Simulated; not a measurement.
System: Sn, space group Immm (No. 71).

The given structure:
```xyz
1
Lattice="-1.7265 1.7755 2.3383 1.7265 -1.7755 2.3383 1.7265 1.7755 -2.3383" Properties=species:S:1:pos:R:3 pbc="T T T"
Sn    0.0000    0.0000    0.0000
```

Calculation: all-electron LAPW DFT, no spin polarisation; energies at scaled volumes of the given cell, shape and fractions fixed, counted from the fit's minimum, third-order Birch-Murnaghan fit. Level: r2SCAN.

k mesh 11×11×11; occupations Fermi–Dirac; smearing width 0.05 eV; potentials all electron LAPW, scalar relativistic; program settings basis error eV/atom 0.001.

What does the calculation give for the energy and pressure against volume? The volume takes the values 26.95, 27.53, 28.10, 28.67, 29.25, 29.82, 30.39 Å³/atom.

A third-order Birch–Murnaghan fit gives V0 = 27.38 Å³/atom, B0 = 52.4 GPa and B′ = 4.7. The energy is 1.13 meV/atom at volume 26.95 Å³/atom and 44.56 meV/atom at 30.39 Å³/atom; the lowest computed point is at volume 27.53 Å³/atom (0.12 meV/atom), in a single well. The pressure falls from 0.86 GPa at volume 26.95 Å³/atom to −4.30 GPa at 30.39 Å³/atom, and changes sign near 27.39 Å³/atom.

| volume (Å³/atom) | energy (meV/atom) | pressure (GPa) |
| --- | --- | --- |
| 26.95 | 1.13 | 0.86 |
| 27.53 | 0.12 | −0.27 |
| 28.10 | 2.94 | −1.28 |
| 28.67 | 9.15 | −2.17 |
| 29.25 | 18.39 | −2.97 |
| 29.82 | 30.27 | −3.67 |
| 30.39 | 44.56 | −4.30 |

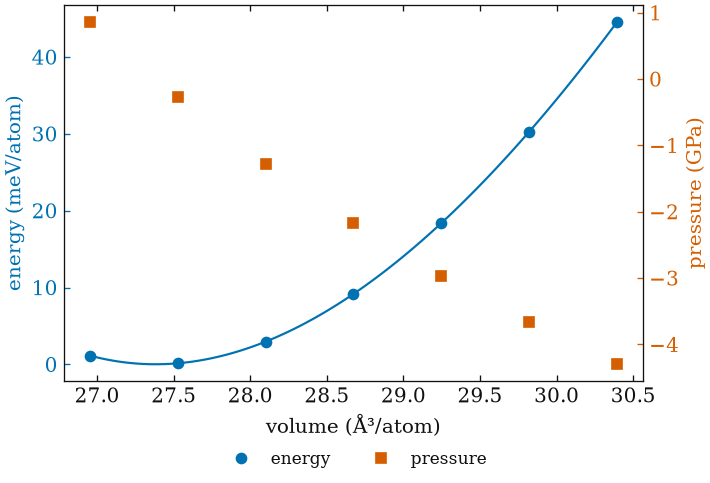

Keep in mind: shape and atomic fractions are frozen while scaling, which makes layered, chain and framework solids too stiff.

A run of the r2SCAN equation of state behind this took 4.2 min of wall time on one thread of Intel Xeon at 2.5 GHz (Skylake/Cascade Lake). The host was shared, so the time is rough. The program was a development build.
